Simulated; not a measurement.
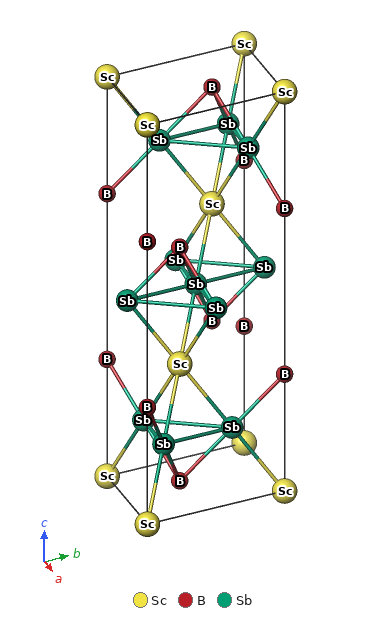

The image is a ball-and-stick drawing of a crystal, viewed slightly off an axis. The outline marks the conventional unit cell. Cell: a = 6.28 Å, b = 6.28 Å, c = 13.97 Å, α = 90.00°, β = 90.00°, γ = 120.00°.

Origin of the cell: a structure type filled with these elements by a generator (whether the compound takes this form wasn't checked). Earlier steps of the study, as a rule a relaxation of our own, may have changed the cell and positions, so they can lie some per cent off the listed ones. An electronic-structure calculation with the program was run on it.

Q: Describe the crystal.

A: Formula: ScB$_{2}$Sb$_{3}$. The lattice is rhombohedral (trigonal R) and the space group R-3m (No. 166). Atoms per cell: 18 (3 Sc, 6 B, 9 Sb). About every Sc there are six Sb at about 3.0 Å. The B atoms are each bonded to three Sb in a trigonal pyramidal arrangement at about 2.5 Å. Sb bonds to four Sb, two Sc and two B (about 3.1 Å to Sb, 3.0 Å to Sc, 2.5 Å to B). The bonds build a three-dimensional framework.

Electronic-structure method: unnamed code, DFT PBE, scalar-relativistic, plane waves, PAW. Parameters: a 420 eV plane-wave basis, k-points about 0.21 Å⁻¹ apart, Gaussian smearing of 0.1 eV, no spin polarisation.

Q: What does the calculation say: metal or gapped?

A: A metal: bands cross the Fermi level.

Q: What does a Bader analysis give?

A: Sc +1.45 e; B -0.34 e; Sb -0.26 e.

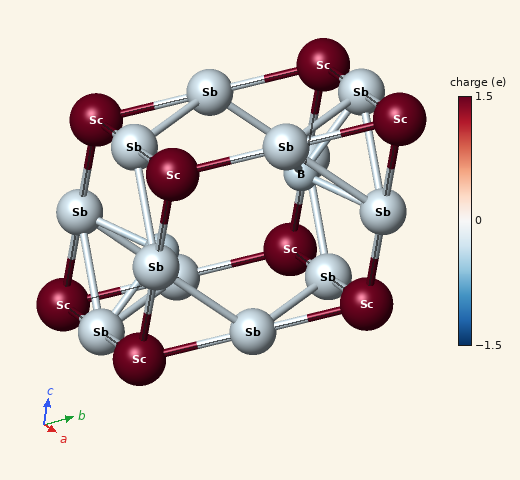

The atoms coloured by those charges. The run's cell of 6 atoms is drawn, so axes and origin can differ from the first picture.

Q: Can this geometry be taken as optimised?

A: Yes. All forces vanish to within 0.01 eV/Å. The pressure is 0.0 GPa, close to zero.

Time and hardware: the PBE single point behind this (6 atoms in its input) took 86 s of wall time on one thread of Intel Xeon at 2.7 GHz, with a peak memory of 0.7 GiB. Command: `dft run input.yaml --threads 1 --pin off --max-ram 2560MiB --backend cpu --events-out ev --progress --plain --runs-dir out`. The host was shared, and the program was a development build.
